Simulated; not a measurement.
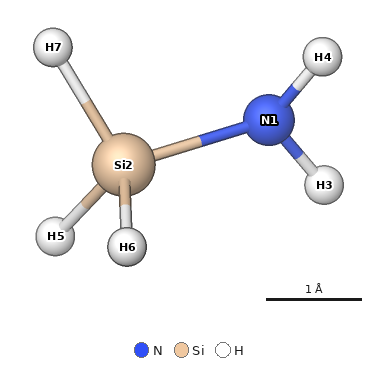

**Figure 1.** The structure as given in the input (ball-and-stick view, seen at a tilt; atoms are numbered from 1 in the order of the input). Bond lengths as drawn: H–N 1.01 Å, H–Si 1.49 Å and N–Si 1.72 Å.

**Molecular dynamics, with input and output: SiNH5**

System: SiNH5, SMILES N[SiH3].
Method: RKS PBE/6-31G*.

The geometry comes from this level: PBE0-D4/def2-TZVP. Figures and captions count atoms from 1; the log counts them from 0 in places.

What the program printed:
```
Functional definition: PBE
  name "PBE"
  cite "Perdew, Burke & Ernzerhof, Phys. Rev. Lett. 77, 3865 (1996) doi:10.1103/PhysRevLett.77.3865"
  parent pbe
  parameter kappa = 0.804
  parameter beta = 0.06672455060314922
  exchange = pbe_x(kappa = kappa, mu = beta*pi^2/3)
  correlation = pbe_c(beta = beta)
501 factors; integrals over basis functions are off by at most 7.7e-4 eV
mean field evaluation 1: about -9435.4206 eV, gradient 5.9e1 eV
mean field evaluation 2: about -9411.5532 eV, gradient 1.1e2 eV
mean field evaluation 4: about -9442.4251 eV, gradient 2.5e0 eV
mean field evaluation 8: about -9442.4487 eV, gradient 1.1e-2 eV
mean field -9442.44865971 eV, -347.0035879227 hartree, gradient 6.8e-5 eV, S^2 0.000000; 0 other end points of the search recorded, 0 dependent functions left out
the calculation of the forces begins
reference -9442.44868972 eV, -347.0035890254 hartree; 13, 13 occupied and 31, 31 virtual orbitals, 501 factors
md step     0: t =     0.00 fs  T =   600.0 K  F+E_penalty+E_count = -9442.44865971 eV  E_kin = 0.542892 eV  (21 SCF iters)
these checks for a lower state are left out or cut short: starts, cluster_reference, orbital_swaps, neighbouring_geometries, increment
501 factors; integrals over basis functions are off by at most 7.7e-4 eV
mean field evaluation 16: about -9442.4514 eV, gradient 2.3e-2 eV
mean field -9442.45136011 eV, -347.0036871608 hartree, gradient 2.7e-5 eV, S^2 0.000000; 0 other end points of the search recorded, 0 dependent functions left out
[... from here on the field's lines of each further geometry are left out, up to the last ...]
md step     1: t =     0.50 fs  T =   587.1 K  F+E_penalty+E_count = -9442.45136011 eV  E_kin = 0.531204 eV  (21 SCF iters)
md step     2: t =     1.00 fs  T =   562.6 K  F+E_penalty+E_count = -9442.43330013 eV  E_kin = 0.509022 eV  (21 SCF iters)
md step     3: t =     1.50 fs  T =   489.8 K  F+E_penalty+E_count = -9442.40174828 eV  E_kin = 0.443193 eV  (20 SCF iters)
md step     4: t =     2.00 fs  T =   446.3 K  F+E_penalty+E_count = -9442.36923535 eV  E_kin = 0.403820 eV  (22 SCF iters)
md step     5: t =     2.50 fs  T =   412.9 K  F+E_penalty+E_count = -9442.34310568 eV  E_kin = 0.373598 eV  (21 SCF iters)
md step     6: t =     3.00 fs  T =   384.7 K  F+E_penalty+E_count = -9442.32690942 eV  E_kin = 0.348048 eV  (22 SCF iters)
md step     7: t =     3.50 fs  T =   383.1 K  F+E_penalty+E_count = -9442.32335540 eV  E_kin = 0.346623 eV  (22 SCF iters)
md step     8: t =     4.00 fs  T =   419.7 K  F+E_penalty+E_count = -9442.33263714 eV  E_kin = 0.379711 eV  (22 SCF iters)
md step     9: t =     4.50 fs  T =   443.8 K  F+E_penalty+E_count = -9442.34991953 eV  E_kin = 0.401572 eV  (21 SCF iters)
md step    10: t =     5.00 fs  T =   427.1 K  F+E_penalty+E_count = -9442.36495488 eV  E_kin = 0.386424 eV  (22 SCF iters)
md step    11: t =     5.50 fs  T =   435.6 K  F+E_penalty+E_count = -9442.36950986 eV  E_kin = 0.394133 eV  (22 SCF iters)
md step    12: t =     6.00 fs  T =   398.2 K  F+E_penalty+E_count = -9442.36016494 eV  E_kin = 0.360339 eV  (22 SCF iters)
md step    13: t =     6.50 fs  T =   416.5 K  F+E_penalty+E_count = -9442.34070133 eV  E_kin = 0.376896 eV  (22 SCF iters)
md step    14: t =     7.00 fs  T =   405.1 K  F+E_penalty+E_count = -9442.31835662 eV  E_kin = 0.366507 eV  (22 SCF iters)
md step    15: t =     7.50 fs  T =   375.0 K  F+E_penalty+E_count = -9442.30010439 eV  E_kin = 0.339299 eV  (22 SCF iters)
md step    16: t =     8.00 fs  T =   361.2 K  F+E_penalty+E_count = -9442.29213121 eV  E_kin = 0.326783 eV  (22 SCF iters)
md step    17: t =     8.50 fs  T =   393.2 K  F+E_penalty+E_count = -9442.29635159 eV  E_kin = 0.355760 eV  (22 SCF iters)
md step    18: t =     9.00 fs  T =   379.4 K  F+E_penalty+E_count = -9442.30885400 eV  E_kin = 0.343248 eV  (21 SCF iters)
md step    19: t =     9.50 fs  T =   401.5 K  F+E_penalty+E_count = -9442.32383044 eV  E_kin = 0.363250 eV  (23 SCF iters)
the calculation of the forces begins
reference -9442.33362868 eV, -346.9993606105 hartree; 13, 13 occupied and 31, 31 virtual orbitals, 501 factors
501 factors; integrals over basis functions are off by at most 8.2e-4 eV
mean field -9442.33359920 eV, -346.9993595270 hartree, gradient 3.4e-5 eV, S^2 0.000000; 1 other end points of the search recorded, 0 dependent functions left out
the calculation of the forces begins
reference -9442.33362868 eV, -346.9993606105 hartree; 13, 13 occupied and 31, 31 virtual orbitals, 501 factors
md step    20: t =    10.00 fs  T =   426.9 K  F+E_penalty+E_count = -9442.33359920 eV  E_kin = 0.386308 eV  (23 SCF iters)
```

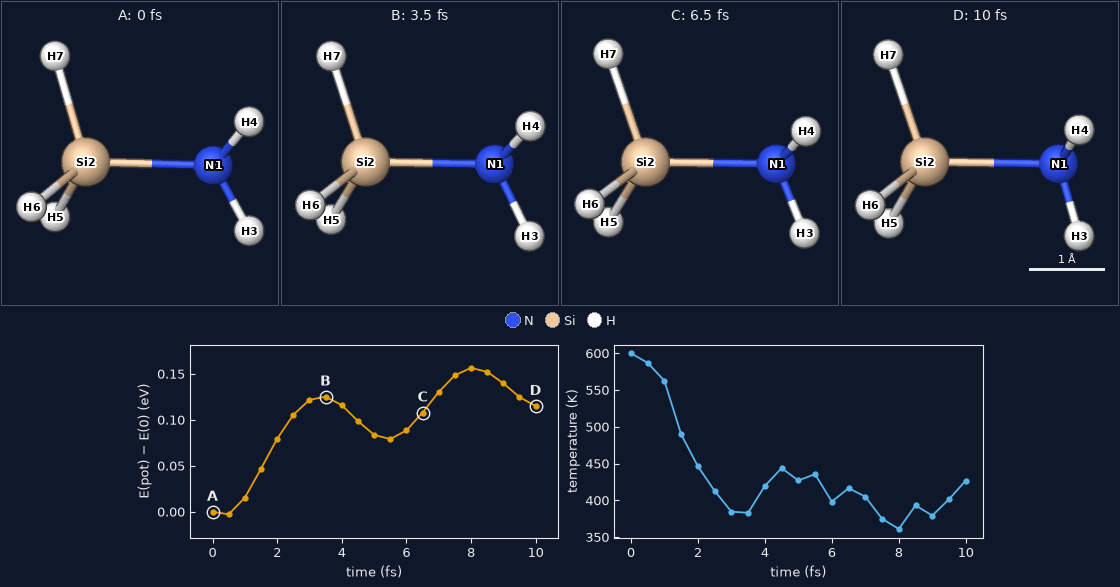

**Figure 2.** Frames of the molecular dynamics (ball-and-stick, seen at a tilt) above the curves, on which the letters mark them. The trajectory kept here has 21 frames over 10 fs. The temperature starts at 600 K, ranges from 361 to 600 K and averages 402 K over the second half. The potential energy ends 0.115 eV above its first value. After an unweighted best fit of the last frame on the first, the root-mean-square displacement is 0.11 Å, and N1 has moved furthest (0.19 Å).

```
Total energy: -9442.33362868 eV, -346.9993606105 hartree
Atom 0 at    -0.149767    -1.119101    -0.050330 Å, force     0.848314     1.262045     0.079190 eV/Å
Atom 1 at     0.197641     0.650806    -0.081453 Å, force     0.177461    -0.117456     0.484667 eV/Å
Atom 2 at    -1.152092    -1.220635     0.009611 Å, force    -0.806480    -0.359960    -0.027312 eV/Å
Atom 3 at     0.235571    -1.489265     0.826658 Å, force     0.015139    -0.237942    -0.056014 eV/Å
Atom 4 at    -0.506287     1.294564    -1.252183 Å, force     0.295044    -0.227468    -0.013853 eV/Å
Atom 5 at    -0.270561     1.453420     1.118661 Å, force    -0.159846    -0.118919    -0.038704 eV/Å
Atom 6 at     1.702151     0.878772     0.022025 Å, force    -0.369631    -0.200300    -0.427975 eV/Å
Dipole moment:    -0.165720    -0.078996     0.220389 e Å
```

Trajectory as extended XYZ (Å, eV, eV/Å), 21 frames, from step=0 to step=20:
```
7
Properties=species:S:1:pos:R:3:forces:R:3 step=0 time_fs=0.0 energy=-9442.44866 temperature=600.0
N    -0.0977   -1.0710   -0.0209    0.1791  -0.1779  -0.3516
Si    0.1280    0.6326   -0.0950   -0.0190   0.2445   0.0806
H    -1.0177   -1.4578   -0.1574   -0.5008  -0.2003  -0.0647
H     0.4190   -1.6129    0.6529    0.2747  -0.2840   0.3727
H    -0.5280    1.1265   -1.3332   -0.1088   0.1043  -0.2202
H    -0.4315    1.4166    1.0471   -0.0838   0.2487   0.1962
H     1.5892    0.8979   -0.1392    0.2586   0.0647  -0.0130
7
Properties=species:S:1:pos:R:3:forces:R:3 step=1 time_fs=0.5 energy=-9442.45136 temperature=587.1
N    -0.0999   -1.0723   -0.0252   -0.1991  -0.7568  -0.0986
Si    0.1302    0.6326   -0.0952    0.0020   0.1980   0.3092
H    -1.0420   -1.4554   -0.1447    0.1429   0.0923   0.0161
H     0.4076   -1.6177    0.6715    0.0142   0.0330   0.0078
H    -0.5287    1.1394   -1.3141   -0.1768   0.1415  -0.3988
H    -0.4187    1.4167    1.0516   -0.1068   0.2419   0.2172
H     1.5879    0.8999   -0.1274    0.3237   0.0501  -0.0528
7
Properties=species:S:1:pos:R:3:forces:R:3 step=2 time_fs=1.0 energy=-9442.43330 temperature=562.6
N    -0.1016   -1.0739   -0.0295   -0.5428  -1.2641   0.1815
Si    0.1325    0.6329   -0.0954    0.0436   0.1305   0.5256
H    -1.0647   -1.4535   -0.1321    0.7100   0.3445   0.0565
H     0.3957   -1.6237    0.6899   -0.2033   0.3339  -0.3459
H    -0.5299    1.1514   -1.2957   -0.2406   0.1805  -0.5692
H    -0.4060    1.4166    1.0551   -0.1331   0.2400   0.2454
H     1.5881    0.9014   -0.1146    0.3661   0.0347  -0.0938
7
Properties=species:S:1:pos:R:3:forces:R:3 step=3 time_fs=1.5 energy=-9442.40175 temperature=489.8
N    -0.1030   -1.0756   -0.0340   -0.8341  -1.6775   0.4592
Si    0.1350    0.6333   -0.0955    0.1026   0.0753   0.6915
H    -1.0850   -1.4516   -0.1193    1.1643   0.5465   0.0576
H     0.3833   -1.6304    0.7064   -0.3597   0.5973  -0.6573
H    -0.5313    1.1634   -1.2806   -0.2808   0.2054  -0.6923
H    -0.3939    1.4168    1.0580   -0.1605   0.2396   0.2752
H     1.5907    0.9029   -0.1011    0.3681   0.0133  -0.1339
7
Properties=species:S:1:pos:R:3:forces:R:3 step=4 time_fs=2.0 energy=-9442.36924 temperature=446.3
N    -0.1045   -1.0773   -0.0379   -1.0501  -1.9683   0.7069
Si    0.1376    0.6337   -0.0953    0.1363   0.0682   0.7787
H    -1.1021   -1.4478   -0.1063    1.4790   0.6832   0.0291
H     0.3703   -1.6368    0.7207   -0.4546   0.8083  -0.9075
H    -0.5343    1.1770   -1.2700   -0.2720   0.1919  -0.7238
H    -0.3828    1.4180    1.0614   -0.1804   0.2279   0.2891
H     1.5948    0.9042   -0.0877    0.3419  -0.0113  -0.1725
7
Properties=species:S:1:pos:R:3:forces:R:3 step=5 time_fs=2.5 energy=-9442.34311 temperature=412.9
N    -0.1063   -1.0795   -0.0414   -1.1587  -2.1280   0.9275
Si    0.1401    0.6341   -0.0949    0.1607   0.0837   0.8299
H    -1.1148   -1.4414   -0.0935    1.6349   0.7482  -0.0202
H     0.3562   -1.6420    0.7343   -0.5014   0.9724  -1.1071
H    -0.5384    1.1916   -1.2612   -0.2394   0.1569  -0.7102
H    -0.3722    1.4204    1.0651   -0.1922   0.2044   0.2889
H     1.5998    0.9056   -0.0756    0.2962  -0.0376  -0.2089
7
Properties=species:S:1:pos:R:3:forces:R:3 step=6 time_fs=3.0 energy=-9442.32691 temperature=384.7
N    -0.1081   -1.0818   -0.0445   -1.1835  -2.1681   1.1000
Si    0.1427    0.6346   -0.0943    0.2179   0.1082   0.8875
H    -1.1229   -1.4331   -0.0814    1.6564   0.7585  -0.0810
H     0.3410   -1.6443    0.7467   -0.4978   1.0757  -1.2415
H    -0.5410    1.2056   -1.2531   -0.2099   0.1240  -0.6956
H    -0.3622    1.4230    1.0700   -0.1977   0.1715   0.2730
H     1.6067    0.9077   -0.0642    0.2145  -0.0697  -0.2425
7
Properties=species:S:1:pos:R:3:forces:R:3 step=7 time_fs=3.5 energy=-9442.32336 temperature=383.1
N    -0.1098   -1.0842   -0.0472   -1.1983  -2.0877   1.1779
Si    0.1453    0.6352   -0.0931    0.3023   0.1479   0.9178
H    -1.1282   -1.4235   -0.0696    1.6021   0.7390  -0.1474
H     0.3248   -1.6423    0.7562   -0.4266   1.0859  -1.2665
H    -0.5430    1.2185   -1.2470   -0.1687   0.0852  -0.6563
H    -0.3524    1.4253    1.0758   -0.2029   0.1375   0.2503
H     1.6160    0.9103   -0.0523    0.0922  -0.1079  -0.2758
7
Properties=species:S:1:pos:R:3:forces:R:3 step=8 time_fs=4.0 energy=-9442.33264 temperature=419.7
N    -0.1118   -1.0870   -0.0495   -1.1204  -1.8834   1.1821
Si    0.1480    0.6357   -0.0918    0.4019   0.1855   0.9232
H    -1.1289   -1.4118   -0.0567    1.4014   0.6703  -0.2230
H     0.3080   -1.6370    0.7630   -0.3027   1.0250  -1.2015
H    -0.5448    1.2308   -1.2419   -0.1199   0.0426  -0.6032
H    -0.3431    1.4268    1.0816   -0.2084   0.1070   0.2308
H     1.6270    0.9124   -0.0403   -0.0519  -0.1469  -0.3085
7
Properties=species:S:1:pos:R:3:forces:R:3 step=9 time_fs=4.5 energy=-9442.34992 temperature=443.8
N    -0.1142   -1.0899   -0.0514   -0.9330  -1.5440   1.0907
Si    0.1510    0.6364   -0.0904    0.4992   0.2096   0.8999
H    -1.1256   -1.3976   -0.0437    1.0454   0.5503  -0.2956
H     0.2914   -1.6286    0.7666   -0.1341   0.8906  -1.0377
H    -0.5455    1.2433   -1.2385   -0.0640  -0.0060  -0.5353
H    -0.3340    1.4279    1.0867   -0.2168   0.0829   0.2180
H     1.6387    0.9138   -0.0286   -0.1968  -0.1835  -0.3401
7
Properties=species:S:1:pos:R:3:forces:R:3 step=10 time_fs=5.0 energy=-9442.36495 temperature=427.1
N    -0.1169   -1.0928   -0.0529   -0.6987  -1.1091   0.8919
Si    0.1543    0.6373   -0.0893    0.5767   0.2343   0.8459
H    -1.1208   -1.3818   -0.0312    0.6082   0.4067  -0.3538
H     0.2761   -1.6173    0.7670    0.0682   0.6864  -0.7725
H    -0.5452    1.2551   -1.2377    0.0002  -0.0617  -0.4481
H    -0.3246    1.4301    1.0908   -0.2272   0.0599   0.2065
H     1.6503    0.9148   -0.0177   -0.3273  -0.2165  -0.3698
7
Properties=species:S:1:pos:R:3:forces:R:3 step=11 time_fs=5.5 energy=-9442.36951 temperature=435.6
N    -0.1193   -1.0956   -0.0540   -0.3936  -0.6315   0.6318
Si    0.1578    0.6384   -0.0884    0.6308   0.2625   0.7756
H    -1.1143   -1.3651   -0.0203    0.0902   0.2465  -0.3944
H     0.2621   -1.6048    0.7667    0.2785   0.4549  -0.4587
H    -0.5443    1.2660   -1.2392    0.0702  -0.1227  -0.3448
H    -0.3146    1.4329    1.0947   -0.2383   0.0351   0.1891
H     1.6613    0.9156   -0.0074   -0.4378  -0.2448  -0.3986
7
Properties=species:S:1:pos:R:3:forces:R:3 step=12 time_fs=6.0 energy=-9442.36017 temperature=398.2
N    -0.1220   -1.0983   -0.0544   -0.0322  -0.1597   0.3513
Si    0.1616    0.6396   -0.0876    0.6645   0.2859   0.7004
H    -1.1079   -1.3489   -0.0107   -0.4659   0.0882  -0.4163
H     0.2491   -1.5917    0.7676    0.4730   0.2269  -0.1404
H    -0.5425    1.2758   -1.2423    0.1391  -0.1830  -0.2393
H    -0.3048    1.4364    1.0981   -0.2496   0.0112   0.1697
H     1.6713    0.9160    0.0023   -0.5290  -0.2694  -0.4255
7
Properties=species:S:1:pos:R:3:forces:R:3 step=13 time_fs=6.5 energy=-9442.34070 temperature=416.5
N    -0.1252   -1.1010   -0.0539    0.3408   0.2744   0.0731
Si    0.1658    0.6406   -0.0868    0.6746   0.2996   0.6367
H    -1.1030   -1.3335   -0.0013   -0.9955  -0.0518  -0.4178
H     0.2384   -1.5776    0.7699    0.6368   0.0123   0.1609
H    -0.5403    1.2835   -1.2448    0.1965  -0.2307  -0.1557
H    -0.2965    1.4408    1.1004   -0.2536  -0.0143   0.1494
H     1.6806    0.9158    0.0103   -0.5996  -0.2895  -0.4466
7
Properties=species:S:1:pos:R:3:forces:R:3 step=14 time_fs=7.0 energy=-9442.31836 temperature=405.1
N    -0.1286   -1.1037   -0.0533    0.6727   0.6644  -0.1967
Si    0.1704    0.6418   -0.0860    0.6541   0.2784   0.5796
H    -1.1006   -1.3187    0.0065   -1.4411  -0.1661  -0.3995
H     0.2298   -1.5621    0.7736    0.7633  -0.1868   0.4397
H    -0.5369    1.2890   -1.2463    0.2378  -0.2594  -0.1003
H    -0.2891    1.4446    1.1016   -0.2570  -0.0314   0.1392
H     1.6877    0.9138    0.0172   -0.6296  -0.2991  -0.4620
7
Properties=species:S:1:pos:R:3:forces:R:3 step=15 time_fs=7.5 energy=-9442.30010 temperature=375.0
N    -0.1323   -1.1065   -0.0529    0.9639   0.9658  -0.3820
Si    0.1751    0.6431   -0.0851    0.6208   0.2261   0.5167
H    -1.1010   -1.3039    0.0113   -1.7666  -0.2555  -0.3610
H     0.2240   -1.5468    0.7792    0.8112  -0.3243   0.6154
H    -0.5324    1.2935   -1.2475    0.2680  -0.2768  -0.0608
H    -0.2824    1.4473    1.1020   -0.2637  -0.0352   0.1438
H     1.6932    0.9103    0.0228   -0.6336  -0.3001  -0.4720
7
Properties=species:S:1:pos:R:3:forces:R:3 step=16 time_fs=8.0 energy=-9442.29213 temperature=361.2
N    -0.1358   -1.1094   -0.0527    1.1532   1.1626  -0.4578
Si    0.1796    0.6445   -0.0842    0.5752   0.1717   0.4616
H    -1.1051   -1.2885    0.0133   -1.9050  -0.3128  -0.3081
H     0.2212   -1.5323    0.7868    0.7723  -0.3947   0.6670
H    -0.5284    1.2972   -1.2488    0.2950  -0.2899  -0.0238
H    -0.2776    1.4492    1.1034   -0.2595  -0.0431   0.1358
H     1.6982    0.9056    0.0261   -0.6312  -0.2938  -0.4746
7
Properties=species:S:1:pos:R:3:forces:R:3 step=17 time_fs=8.5 energy=-9442.29635 temperature=393.2
N    -0.1392   -1.1123   -0.0522    1.1733   1.2820  -0.4664
Si    0.1841    0.6461   -0.0833    0.5071   0.1114   0.4204
H    -1.1133   -1.2719    0.0142   -1.8172  -0.3364  -0.2470
H     0.2211   -1.5185    0.7952    0.6747  -0.4282   0.6429
H    -0.5244    1.2990   -1.2504    0.3160  -0.2945   0.0079
H    -0.2748    1.4504    1.1061   -0.2431  -0.0558   0.1107
H     1.7021    0.8996    0.0266   -0.6109  -0.2784  -0.4686
7
Properties=species:S:1:pos:R:3:forces:R:3 step=18 time_fs=9.0 energy=-9442.30885 temperature=379.4
N    -0.1426   -1.1147   -0.0515    1.1061   1.3134  -0.3592
Si    0.1886    0.6477   -0.0825    0.4179   0.0423   0.4040
H    -1.1243   -1.2547    0.0145   -1.5742  -0.3435  -0.1811
H     0.2236   -1.5071    0.8050    0.5074  -0.3995   0.4935
H    -0.5198    1.2989   -1.2520    0.3272  -0.2877   0.0282
H    -0.2729    1.4506    1.1099   -0.2208  -0.0690   0.0735
H     1.7043    0.8927    0.0260   -0.5636  -0.2560  -0.4587
7
Properties=species:S:1:pos:R:3:forces:R:3 step=19 time_fs=9.5 energy=-9442.32383 temperature=401.5
N    -0.1461   -1.1169   -0.0508    0.9904   1.2886  -0.1539
Si    0.1931    0.6493   -0.0819    0.3052  -0.0311   0.4312
H    -1.1375   -1.2377    0.0132   -1.2232  -0.3471  -0.1104
H     0.2282   -1.4979    0.8158    0.2801  -0.3233   0.2383
H    -0.5137    1.2971   -1.2530    0.3209  -0.2652   0.0229
H    -0.2715    1.4517    1.1145   -0.1918  -0.0927   0.0177
H     1.7041    0.8856    0.0249   -0.4817  -0.2292  -0.4459
7
Properties=species:S:1:pos:R:3:forces:R:3 step=20 time_fs=10.0 energy=-9442.33360 temperature=426.9
N    -0.1498   -1.1191   -0.0503    0.8483   1.2620   0.0792
Si    0.1976    0.6508   -0.0815    0.1775  -0.1175   0.4847
H    -1.1521   -1.2206    0.0096   -0.8065  -0.3600  -0.0273
H     0.2356   -1.4893    0.8267    0.0151  -0.2379  -0.0560
H    -0.5063    1.2946   -1.2522    0.2950  -0.2275  -0.0139
H    -0.2706    1.4534    1.1187   -0.1598  -0.1189  -0.0387
H     1.7022    0.8788    0.0220   -0.3696  -0.2003  -0.4280
```

This output came from the following input.

Input file:
```yaml
crystal:
  periodic: [false, false, false]
  atoms:
    - {symbol: N, position_ang: [-0.097708, -1.071027, -0.020896]}
    - {symbol: Si, position_ang: [0.128020, 0.632596, -0.095040]}
    - {symbol: H, position_ang: [-1.017741, -1.457766, -0.157438]}
    - {symbol: H, position_ang: [0.419035, -1.612875, 0.652936]}
    - {symbol: H, position_ang: [-0.528044, 1.126499, -1.333240]}
    - {symbol: H, position_ang: [-0.431496, 1.416634, 1.047139]}
    - {symbol: H, position_ang: [1.589234, 0.897941, -0.139161]}
basis:
  gaussian: {orbitals: "6-31G*"}
hamiltonian: {xc: {name: PBE}}
md: {timestep: 0.5 fs, n_steps: 20, ensemble: nvt_langevin, temperature: 700, initial_velocities: maxwell_boltzmann, friction: 0.01, seed: 184}
```

Launch command:
```bash
dft run in.yaml --threads 4 --pin off --events-out ev --progress --plain --max-ram 10444MiB
```

Summary:

| quantity | value |
| --- | --- |
| outcome | finished |
| mean temperature over the second half | 402 K |
| trajectory | 20 steps, 10 fs |
| ensemble | nvt_langevin |
| temperature in the input | 700 K |
| time step | 0.5 fs |
| potential energy (last step) | −9442.3336 eV |
| SCF solution under orbital rotations (last step) | stable |
| largest force (length of the vector) (last step) | 1.523 eV/Å |
| dipole moment (last step) | 1.38 D |
| hardware | 4 threads of Arm Neoverse V2, 23 GiB of memory available, shared host |
| wall time | 6 s (CPU time 19 s) |
| peak memory | 0.08 GiB |

So short a trajectory is not equilibrated. The logged temperature at the start can lie below the typed one, since it is counted over all degrees of freedom. The mean temperature stays far from the 700 K of the thermostat over the second half: the run isn't equilibrated.
